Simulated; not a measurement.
# Valence photoemission of PtTe₂: which shell makes which peak

Moncheite (PtTe₂) in the trigonal space group P3̄m1; a = 4.010 Å and c = 5.201 Å. An r²SCAN calculation by the program (a plane-wave cutoff of 500 eV and 6 × 6 × 6 k-points); the density of states was taken on 12 × 12 × 10 k-points. Each shell's density of states is weighted with its atomic cross section and its angular factor (unpolarised light, analyser at 60°) and broadened (Gaussian of 0.1 eV, Lorentzian of 0.2 eV growing by 0.03 eV per eV of depth).

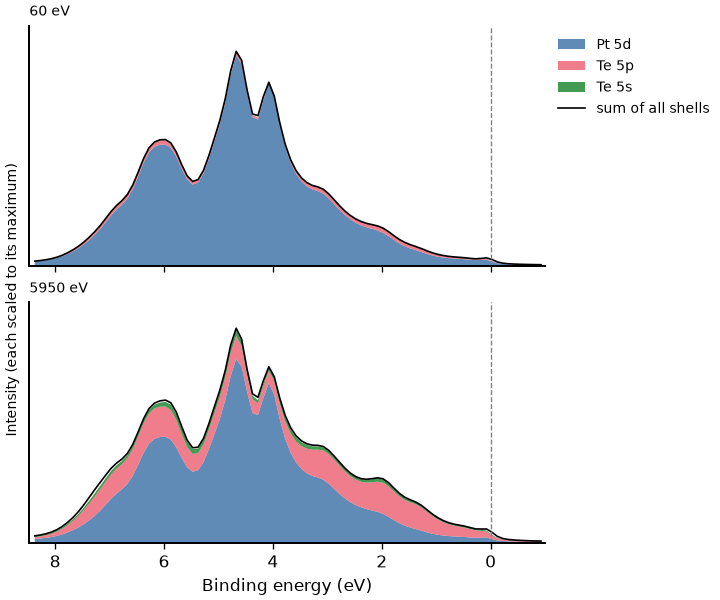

At 60 eV the plotted intensity is nearly all Pt 5d (95 %). At 5950 eV the plotted intensity is mostly Pt 5d (71 %) with Te 5p (24 %). The share of Te 5p grows the most on going to the higher photon energy. Between 60 and 5950 eV the cross section per electron falls by a factor of 13000 for Pt 5d and of 1600 for Te 5p. Deeper filled states (mostly Te 5s, near 13.1 eV) aren't shown.

Kohn–Sham levels stand in for ionisation energies here, which is an approximation. The run has no spin–orbit coupling, which matters for Pt and Te.

Measured cost: 23 s on 2 threads of Arm Neoverse V2, shared host (SCF, bands and DOS, r2SCAN, Te2Pt, 3 atoms, k-mesh 6×6×6, cutoff 500 eV, dense mesh 12×12×10).
